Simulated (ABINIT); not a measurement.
# A GW chain in ABINIT: CaF2 (Fluorite), part 2 of 2

How does a plane-wave GW calculation on CaF2 (Fluorite) run from the first input to the gap?

ABINIT 10.8.3; LDA and many-body steps on it, plane waves. Known limits of the many-body steps: not at the basis limit; coarse k mesh.

So far. Step 2 (Ground state): The gap is indirect, with the least direct gap 0.26 eV higher. Step 3 (Bands along the symmetry lines): The gap is 6.948 eV, as in the run before at this level.

**4. Empty states on the mesh, 4×4×4 mesh, 32 bands**

Level of this step: DFT, LDA, plane waves, norm-conserving pseudopotentials (ABINIT).

The sums over transitions need many empty states on a uniform mesh; this step solves for them.

Input file run.abi:

```
acell 3*1.0 Angstrom
rprim 
  0.000000000000 2.731000000000 2.731000000000
  2.731000000000 0.000000000000 2.731000000000
  2.731000000000 2.731000000000 -0.000000000000
ntypat 2
znucl 20 9
natom 3
typat 1 2 2
xred 
  0.000000000000 0.000000000000 0.000000000000
  0.250000000000 0.250000000000 0.250000000000
  0.750000000000 0.750000000000 0.750000000000
pp_dirpath "pseudos"
pseudos "Ca.upf, F.upf"
ecut 36
ngkpt 4 4 4
nshiftk 1
shiftk 0 0 0
kptopt 1
chksymbreak 0
iscf -2
irdden 1
istwfk *1
nband 32
nbdbuf 4
tolwfr 1e-09
nstep 60
prtvol 0
indata_prefix "in"
outdata_prefix "out"
tmpdata_prefix "tmp"
```

Launch:

```console
$ OMP_NUM_THREADS=1 mpirun -n 4 abinit run.abi > log
```

Numbers of over 12 decimals in the logs are rounded to 6 here.

What it wrote:

```text
.Version 10.8.3 of ABINIT. v10.8.2 released Aug 2026.

 Symmetries : space group Fm -3 m (#225); Bravais cF (face-center cubic)
[... echo of the input left out ...]
== DATASET  1 ==================================================================
-   mpi_nproc: 4, omp_nthreads: 1 (-1 if OMP is not activated)

--- !DatasetInfo
iteration_state: {dtset: 1, }
dimensions: {natom: 3, nkpt: 8, mband: 32, nsppol: 1, nspinor: 1, nspden: 1, mpw: 2874, }
cutoff_energies: {ecut:  36.0, pawecutdg:  -1.0, }
electrons: {nelect:   2.40000000E+01, charge:   0.00000000E+00, occopt:   1.00000000E+00, tsmear:   1.00000000E-02, }

 Real(R)+Recip(G) space primitive vectors, cartesian coordinates (Bohr,Bohr^-1):
 R(1)=  0.0000000  5.1608420  5.1608420  G(1)= -0.0968834  0.0968834  0.0968834
 R(2)=  5.1608420  0.0000000  5.1608420  G(2)=  0.0968834 -0.0968834  0.0968834
 R(3)=  5.1608420  5.1608420  0.0000000  G(3)=  0.0968834  0.0968834 -0.0968834
 Unit cell volume ucvol=  2.7491073E+02 bohr^3
 Angles (23,13,12)=  6.00000000E+01  6.00000000E+01  6.00000000E+01 degrees

 getcut: wavevector=  0.0000  0.0000  0.0000  ngfft=  40  40  40
         ecut(hartree)=     36.000   => boxcut(ratio)=   2.02912

--- Pseudopotential description ------------------------------------------------
- Ca Generated using ONCVPSP code by D. R. Hamann
- 20.00000  10.00000  180309                  znucl, zion, pspdat
12 -1012 2 -1 1724                            pspcod,pspxc,lmax,lloc,mmax
     nproj     2     2     2
  pspatm : epsatm=   12.51424511
         --- l  ekb(1:nproj) -->
             0   10.026170    0.975458
             1    2.942990    0.445396
             2   -3.490458   -1.115963
 pspatm: atomic psp has been read  and splines computed

- F Generated using ONCVPSP code by D. R. Hamann
-  9.00000   7.00000  201202                  znucl, zion, pspdat
12 -1012 2 -1 824                             pspcod,pspxc,lmax,lloc,mmax
     nproj     2     2     1
  pspatm : epsatm=    4.94580260
         --- l  ekb(1:nproj) -->
[...]
2   -2.364936
 pspatm: atomic psp has been read  and splines computed

--------------------------------------------------------------------------------

================================================================================
 prteigrs : about to open file out_EIG
 Non-SCF case, kpt    1 (  0.00000  0.00000  0.00000), residuals and eigenvalues=
  1.13E-10  4.20E-10  5.05E-10  6.12E-10  7.98E-10  9.91E-10  1.63E-10  6.27E-10
  7.59E-10  9.54E-11  1.13E-10  5.59E-10  4.44E-10  9.68E-11  2.03E-10  1.16E-10
  3.30E-10  7.34E-10  5.66E-11  2.00E-10  3.46E-10  5.78E-10  2.32E-10  5.50E-10
[...]
-1.2773E+00 -6.8833E-01 -6.5831E-01 -5.8570E-01 -5.8570E-01 -5.8570E-01
 -5.1568E-02 -5.1568E-02 -5.1568E-02  1.8025E-02  1.8025E-02  1.8025E-02
  2.8283E-01  3.6068E-01  3.6068E-01  4.3939E-01  4.3939E-01  4.3939E-01
  6.3485E-01  6.3485E-01  6.3485E-01  8.5000E-01  8.8703E-01  8.8703E-01
  9.5356E-01  9.5356E-01  9.5356E-01  1.0226E+00  1.0226E+00  1.0226E+00
  1.2444E+00  1.3213E+00
 prteigrs : prtvol=0 or 1, do not print more k-points.

--- !ResultsGS
iteration_state: {dtset: 1, }
comment   : Summary of ground state results
lattice_vectors:
- [  0.0000000,   5.1608420,   5.1608420, ]
- [  5.1608420,   0.0000000,   5.1608420, ]
- [  5.1608420,   5.1608420,  -0.0000000, ]
lattice_lengths: [   7.29853,    7.29853,    7.29853, ]
lattice_angles: [ 60.000,  60.000,  60.000, ] # degrees, (23, 13, 12)
lattice_volume:   2.7491073E+02
convergence: {deltae:  0.000E+00, res2:  0.000E+00, residm:  9.908E-10, diffor:  0.000E+00, }
etotal    :  -8.80996353E+01
entropy   :   0.00000000E+00
fermie    :   2.74869346E-02
cartesian_stress_tensor: null
pressure_GPa: null
xred      :
- [  0.0000E+00,   0.0000E+00,   0.0000E+00, Ca]
- [  2.5000E-01,   2.5000E-01,   2.5000E-01,  F]
- [  7.5000E-01,   7.5000E-01,   7.5000E-01,  F]
cartesian_forces: null
force_length_stats: {min: null, max: null, mean: null, }

 Integrated electronic density in atomic spheres:
 ------------------------------------------------
 Atom  Sphere_radius  Integrated_density
[...]
================================================================================

 ----iterations are completed or convergence reached----

 Mean square residual over all n,k,spin=   44.437E-11; max=  99.079E-11
 reduced coordinates (array xred) for    3 atoms
[...]
0.250000000000      0.250000000000      0.250000000000
       0.750000000000      0.750000000000      0.750000000000

 cartesian coordinates (angstrom) at end:
    1      0.000000     0.000000     0.000000
    2      1.365500     1.365500     1.365500
    3      4.096500     4.096500     4.096500
 length scales=  1.889726125908  1.889726125908  1.889726125908 bohr
              =  1.000000000000  1.000000000000  1.000000000000 angstroms
 prteigrs : about to open file out_EIG
 Eigenvalues (hartree) for nkpt=   8  k points:
 kpt#   1, nband= 32, wtk=  0.01563, kpt=  0.0000  0.0000  0.0000 (reduced coord)
[...]
0.43939    0.43939    0.63485    0.63485    0.63485    0.85000    0.88703    0.88703
   0.95356    0.95356    0.95356    1.02255    1.02255    1.02255    1.24436    1.32130
 prteigrs : prtvol=0 or 1, do not print more k-points.

== END DATASET(S) ==============================================================
================================================================================

 -outvars: echo values of variables after computation  --------
            nband          32
             nkpt           8
          spgroup         225
 [... the other variables as echoed above ...]

 Calculation completed.
```

Elapsed: 4.1 s, on 4 MPI ranks of Arm Neoverse V2, shared host; peak memory 0.27 GiB; 16 s of CPU time.

Numbers from this step:

```
gap                                                           : 6.948 eV
k of the valence top                                          : 0.5, 0.5, 0
k of the conduction bottom                                    : 0, 0, 0
least direct gap                                              : 7.206 eV
k points computed                                             : 8
lowest point of the top converged band, above the valence top : 27.08 eV
```

On this mesh the gap is 6.948 eV.

**5. Screening, 4×4×4 mesh, 28 bands, screening to 87.1 eV**

The RPA dielectric matrix is built and inverted for each q.

This step: RPA screening on LDA, plane waves, norm-conserving pseudopotentials.

Edit run.abi of step 4 so:

```diff
@@ -21,10 +21,11 @@
 chksymbreak 0
-iscf -2
-irdden 1
 istwfk *1
-nband 32
-nbdbuf 4
-tolwfr 1e-09
-nstep 60
-prtvol 0
+occopt 1
+irdwfk 1
+optdriver 3
+nband 28
+ecuteps 3.2
+inclvkb 2
+awtr 1
+symchi 1
 indata_prefix "in"
```

What it wrote:

```text
.Version 10.8.3 of ABINIT. v10.8.2 released Aug 2026.

 Symmetries : space group Fm -3 m (#225); Bravais cF (face-center cubic)
[... echo of the input left out ...]
== DATASET  1 ==================================================================
-   mpi_nproc: 4, omp_nthreads: 1 (-1 if OMP is not activated)

--- !DatasetInfo
iteration_state: {dtset: 1, }
dimensions: {natom: 3, nkpt: 8, mband: 28, nsppol: 1, nspinor: 1, nspden: 1, mpw: 2874, }
cutoff_energies: {ecut:  36.0, pawecutdg:  -1.0, }
electrons: {nelect:   2.40000000E+01, charge:   0.00000000E+00, occopt:   1.00000000E+00, tsmear:   1.00000000E-02, }

 SCREENING: Calculation of the susceptibility and dielectric matrices

 Based on a program developped by R.W. Godby, V. Olevano, G. Onida, and L. Reining.
 Incorporated in ABINIT by V. Olevano, G.-M. Rignanese, and M. Torrent.
.Using double precision arithmetic ; gwpc =  8

[... cell and pseudopotentials left out ...]
--------------------------------------------------------------------------------

 ==== K-mesh for the wavefunctions ====
 Number of points in the irreducible wedge :     8
[... list of points left out ...]
 Together with 48 symmetry operations and time-reversal symmetry
 yields    64 points in the full Brillouin Zone.

 ==== Q-mesh for the screening function ====
 Number of points in the irreducible wedge :     8
[... list of points left out ...]
 Together with 48 symmetry operations and time-reversal symmetry
 yields    64 points in the full Brillouin Zone.

 setmesh: FFT mesh size selected  =    25x   25x   25
          total number of points  =        15625

 vcoul_init : cutoff-mode = AUXILIARY_FUNCTION
 q-points for optical limit:   1
     1)      0.000010    0.000020    0.000030

- screening: taking advantage of time-reversal symmetry
- Maximum band index for partially occupied states nbvw = 12
- Remaining bands to be divided among processors   nbcw = 16
- Number of bands treated by each node ~4

 Number of electrons calculated from density =   24.0000; Expected =   24.0000
 average of density, n =  0.087301
 r_s =    1.3984
 omega_plasma =   28.5013 [eV]

 calculating chi0 at frequencies [eV] :
  1    0.000000E+00    0.000000E+00
  2    0.000000E+00    2.850135E+01

--------------------------------------------------------------------------------
  q-point number  1        q = ( 0.000000, 0.000000, 0.000000) [r.l.u.]
--------------------------------------------------------------------------------
[... chi0 elements left out ...]
 For q-point:  0.000010 0.000020 0.000030
  dielectric constant =   2.2026
  dielectric constant without local fields =   2.3336

  Average fulfillment of the sum rule on Im[epsilon] for q-point    1 :     22.33  [%]
[... wings left out ...]
  q-point number  2        q = ( 0.250000, 0.000000, 0.000000) [r.l.u.]
--------------------------------------------------------------------------------
[... chi0 elements left out ...]
  Average fulfillment of the sum rule on Im[epsilon] for q-point    2 :     40.54  [%]

 [... 6 further q-points ...]
```

Elapsed: 3.4 s, on 4 MPI ranks; peak memory 0.48 GiB; 13 s of CPU time.

This step gave:

```
ε∞ with local fields, on this mesh, along the program's q direction : 2.203
the same without local fields                                       : 2.334
plasma frequency                                                    : 28.50 eV
plane waves in the screening matrix                                 : 65
```

Local fields lower ε∞ by 6 %. On a Γ-centred mesh this coarse the value itself is usually too large, while a short band sum pulls it down.

**6. Self-energy, 4×4×4 mesh, 28 bands, screening to 87.1 eV**

The self-energy is evaluated for the states that the input lists, and the levels follow from it, in one-shot runs by the linearised quasiparticle equation.

This step: G0W0 on LDA, plane waves, norm-conserving pseudopotentials.

Edit run.abi of step 5 so:

```diff
@@ -24,8 +24,17 @@
 irdwfk 1
-optdriver 3
+optdriver 4
 nband 28
+gwcalctyp 0
+ecutsigx 36
+symsigma 1
+nkptgw 2
+kptgw 
+  0.5000000000 0.5000000000 0.0000000000
+  0.0000000000 0.0000000000 0.0000000000
+bdgw 
+  10 14
+  10 15
 ecuteps 3.2
-inclvkb 2
-awtr 1
-symchi 1
+irdscr 1
+ppmodel 1
 indata_prefix "in"
```

What it wrote:

```text
.Version 10.8.3 of ABINIT. v10.8.2 released Aug 2026.

 Symmetries : space group Fm -3 m (#225); Bravais cF (face-center cubic)
[... echo of the input left out ...]
== DATASET  1 ==================================================================
-   mpi_nproc: 4, omp_nthreads: 1 (-1 if OMP is not activated)

--- !DatasetInfo
iteration_state: {dtset: 1, }
dimensions: {natom: 3, nkpt: 8, mband: 28, nsppol: 1, nspinor: 1, nspden: 1, mpw: 2874, }
cutoff_energies: {ecut:  36.0, pawecutdg:  -1.0, }
electrons: {nelect:   2.40000000E+01, charge:   0.00000000E+00, occopt:   1.00000000E+00, tsmear:   1.00000000E-02, }

 SIGMA: Calculation of the GW corrections

 Based on a program developped by R.W. Godby, V. Olevano, G. Onida, and L. Reining.
 Incorporated in ABINIT by V. Olevano, G.-M. Rignanese, and M. Torrent.
.Using double precision arithmetic ; gwpc =  8

[... cell and pseudopotentials left out ...]
--------------------------------------------------------------------------------

 ==== K-mesh for the wavefunctions ====
 Number of points in the irreducible wedge :     8
[... list of points left out ...]
 Together with 48 symmetry operations and time-reversal symmetry
 yields    64 points in the full Brillouin Zone.

 ==== Q-mesh for screening function ====
 Number of points in the irreducible wedge :     8
[... list of points left out ...]
 Together with 48 symmetry operations and time-reversal symmetry
 yields    64 points in the full Brillouin Zone.

 vcoul_init : cutoff-mode = AUXILIARY_FUNCTION
 q-points for optical limit:   1
     1)      0.000010    0.000020    0.000030
 setmesh: FFT mesh size selected  =    40x   40x   40
          total number of points  =        64000

 Number of electrons calculated from density =   24.0000; Expected =   24.0000
 average of density, n =  0.087301
 r_s =    1.3984
 omega_plasma =   28.5013 [eV]

 === KS Band Gaps ===
  >>>> For spin  1
   Minimum direct gap =   7.2058 [eV], located at k-point      :   0.0000  0.0000  0.0000
   Fundamental gap    =   6.9483 [eV], Top of valence bands at :   0.5000  0.5000  0.0000
                                       Bottom of conduction at :   0.0000  0.0000  0.0000
 SIGMA fundamental parameters:
 PLASMON POLE MODEL  1
 number of plane-waves for SigmaX                 2741
 number of plane-waves for SigmaC and W             65
 number of plane-waves for wavefunctions          2741
 number of bands                                    28
 number of independent spin polarizations            1
 number of spinorial components                      1
 number of k-points in IBZ                           8
 number of q-points in IBZ                           8
 number of symmetry operations                      48
 number of k-points in BZ                           64
 number of q-points in BZ                           64
 number of frequencies for dSigma/dE                 9
 frequency step for dSigma/dE [eV]                0.25
 number of omega for Sigma on real axis              0
 max omega for Sigma on real axis  [eV]           0.00
 zcut for avoiding poles [eV]                     0.10

 EPSILON^-1 parameters (SCR file):
 dimension of the eps^-1 matrix on file             65
 dimension of the eps^-1 matrix used                65
 number of plane-waves for wavefunctions          2741
 number of bands                                    28
 number of q-points in IBZ                           8
 number of frequencies                               2
 number of real frequencies                          1
 number of imag frequencies                          1

 matrix elements of self-energy operator (all in [eV])

 Perturbative Calculation

--- !SelfEnergy_ee
iteration_state: {dtset: 1, }
kpoint     : [   0.500,    0.500,    0.000, ]
spin       : 1
KS_gap     :    7.900
QP_gap     :   13.127
Delta_QP_KS:    5.227
data: !SigmaeeData |
     Band     E0 <VxcDFT>   SigX SigC(E0)      Z dSigC/dE  Sig(E)    E-E0       E
       10   0.379 -22.250 -29.925   5.171   0.806  -0.240 -24.269  -2.019  -1.640
       11   0.379 -22.250 -29.925   5.171   0.806  -0.240 -24.269  -2.019  -1.640
       12   0.748 -22.832 -30.578   5.230   0.807  -0.239 -24.862  -2.030  -1.282
       13   8.648 -13.450  -7.309  -2.501   0.878  -0.138 -10.253   3.197  11.845
       14  10.204 -15.967  -8.353  -2.796   0.877  -0.140 -11.740   4.227  14.431

--- !SelfEnergy_ee
iteration_state: {dtset: 1, }
kpoint     : [   0.000,    0.000,    0.000, ]
spin       : 1
KS_gap     :    7.206
QP_gap     :   11.317
Delta_QP_KS:    4.111
data: !SigmaeeData |
     Band     E0 <VxcDFT>   SigX SigC(E0)      Z dSigC/dE  Sig(E)    E-E0       E
       10   0.490 -22.410 -30.152   5.185   0.807  -0.239 -24.474  -2.064  -1.573
       11   0.490 -22.410 -30.152   5.185   0.807  -0.239 -24.474  -2.064  -1.573
       12   0.490 -22.410 -30.152   5.185   0.807  -0.239 -24.474  -2.064  -1.573
       13   7.696 -10.137  -5.238  -2.605   0.892  -0.120  -8.089   2.047   9.744
       14   9.815 -14.791  -7.132  -2.909   0.878  -0.139 -10.621   4.171  13.985
       15   9.815 -14.791  -7.132  -2.909   0.878  -0.139 -10.621   4.171  13.985

== END DATASET(S) ==============================================================
================================================================================

 -outvars: echo values of variables after computation  --------
           etotal      0.0000000000E+00
            nband          28
             nkpt           8
          spgroup         225
 [... the other variables as echoed above ...]

 Calculation completed.
```

It took 2.4 s on 4 MPI ranks; peak memory 0.16 GiB; 9.3 s of CPU time.

Numbers from this step:

| Property | Result |
| --- | --- |
| G0W0 gap on the points computed | 11.03 eV |
| starting gap on the mesh | 6.948 eV |
| k of the valence top | 0.5, 0.5, 0 |
| k of the conduction bottom | 0, 0, 0 |
| Z at the valence top | 0.807 |
| Z at the conduction bottom | 0.892 |
| least direct G0W0 gap on the computed points | 11.32 eV |

The gap on the mesh goes from 6.95 eV to 11.03 eV, a correction of +4.08 eV.

Limits: finite bands, cutoff and mesh; coarse k mesh. v1 is the top filled band, c1 the lowest empty one. Levels before and after the correction, in eV, zero at the valence-band top of each column:

```tsv
	conduction bottom	valence top
Kohn-Sham	6.95	0.00
G0W0	11.03	0.00
```

```tsv
	level	energy (eV)
Kohn-Sham	(0.5 0.5 0) v3-v2	-0.369
Kohn-Sham	(0.5 0.5 0) v1	0.000
Kohn-Sham	(0.5 0.5 0) c1	7.900
Kohn-Sham	(0.5 0.5 0) c2	9.456
Kohn-Sham	Γ v3-v1	-0.257
Kohn-Sham	Γ c1	6.948
Kohn-Sham	Γ c2-c3	9.067
G0W0	(0.5 0.5 0) v3-v2	-0.358
G0W0	(0.5 0.5 0) v1	0.000
G0W0	(0.5 0.5 0) c1	13.127
G0W0	(0.5 0.5 0) c2	15.713
G0W0	Γ v3-v1	-0.291
G0W0	Γ c1	11.026
G0W0	Γ c2-c3	15.267
```

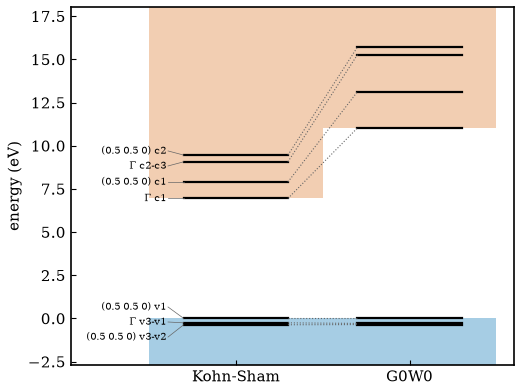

Levels before and after the correction. Shaded: valence and conduction bands.

**7. Where the time went**

Times are wall times on 4 MPI ranks of Arm Neoverse V2, shared host, good to a factor of about two.

```tsv
step	time	share	memory (GiB)
ground state	7.3 s	26 %	0.3
bands along the symmetry lines	11 s	39 %	0.3
empty states on the mesh	4.1 s	14 %	0.27
screening	3.4 s	12 %	0.48
self-energy	2.4 s	9 %	0.16
```

**8. Outcome**

```
LDA gap              : 6.95 eV, indirect
G0W0 gap on the mesh : 11.03 eV
GW settings          : 4×4×4 mesh, 28 bands, screening to 87.1 eV, Godby-Needs plasmon pole
known limits         : not at the basis limit; coarse k mesh
```

In words: G0W0 moves the gap on the mesh from 6.95 eV to 11.03 eV (+4.08 eV), with Z of 0.81 and 0.89 at the edges. Local fields lower the RPA ε∞ on this mesh from 2.33 to 2.20; a Γ-centred mesh this coarse tends to raise both, most where the direct gap is narrow, while a short band sum lowers them. Only 2 of the mesh's irreducible points were corrected, so a valley elsewhere could overtake. Bands and cutoff are finite, so the gap is not at the basis limit. The miss can reach some tenths of an eV and take either sign; the mesh is an error of its own. In the G0W0 run levels were corrected at 2 k points alone, so a gap called «on the mesh» is the least over those, and an edge elsewhere would be missed. The 4×4×4 mesh is coarse for this cell, which bears on the long-range parts of exchange and screening.

[Paths, hosts, dates, memory and timing lines, banners, echoed tables and standing remarks are left out of the program output.]

[Logs are printed without paths, hosts, clocks, repeated set-up lines and the standing remarks that a program may print on its own settings, such as how far it seeks lower states.]

[Runs of the session that timed out or met a known fault of the program may be left out.]

[Hosts, paths, dates, database ids (printed as entryN), source tags and the programs' standing remarks are cut or masked in the printed files.]

[G0W0 gaps are taken among the corrected bands and points alone; a level outside them can change the order at an edge.]

[Where the unnamed code stands beside ABINIT at settings called matched, ABINIT's density can come from a denser mesh and the files from another edition; pairs whose starting gaps differed by over 0.03 eV were left out, so agreement reads better than it is.]
